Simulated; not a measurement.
# P on the Al site in Al₂ZnS₄: how the atoms around it move

P on the Al site in Al₂ZnS₄, a crystal with space group Fd3̄m: charge state +1, in a supercell of 56 atoms whose total spin moment was set to 1 μB. The atoms were relaxed with PBEsol.

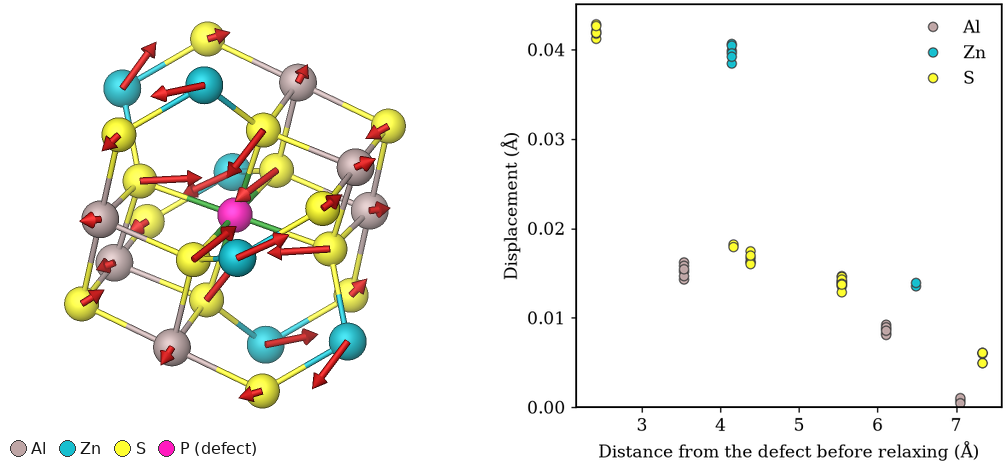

Left: the surroundings of the defect before relaxing, with arrows 35 times as long as the displacements. Right: how far each other atom moves.

The nearest neighbours of the P atom are six S. Their distance from it shrinks from 2.41 to 2.37 Å on average. The largest displacement of another atom is 0.04 Å; beyond 5.0 Å, half the shortest distance between a defect and its periodic image, no atom moves by more than 0.02 Å.

Measured cost: 85 s on 4 threads of Arm Neoverse V2, shared host (relaxation of atoms, PBEsol, spin-polarised, Al15Zn8PS32, 56 atoms, charge +1, k-mesh 1×1×1, cutoff 420 eV).
